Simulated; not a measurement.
# Structure of YTe

YTe (space group Fm3̄m, No. 225); a = 6.027 Å. This is the relaxed structure, by LDA.

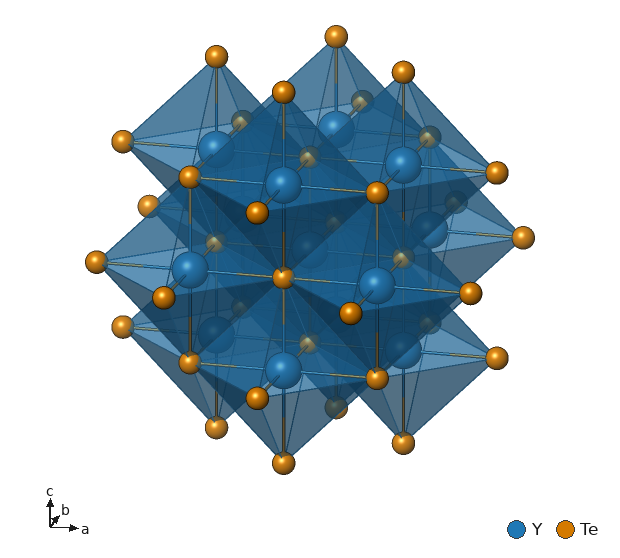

The Y atoms sit inside the shaded polyhedra. The frame is the conventional cell. Atoms beyond the cell are drawn where they complete the neighbours of those inside.

Around each Y lie six Te, at the corners of a regular octahedron, 3.01 Å away. The YTe₆ octahedra share edges and corners with one another. Each Te is bound to six Y. Taken together, the bonds run through the whole crystal in three dimensions.

With 4 formula units in a cell of 219.0 Å³ the density is 6.57 g/cm³.

Measured cost: 3.7 s on 4 threads of Arm Neoverse V1, shared host (cell relaxation, LDA, YTe, 2 atoms, k-mesh 10×10×10, cutoff 420 eV).
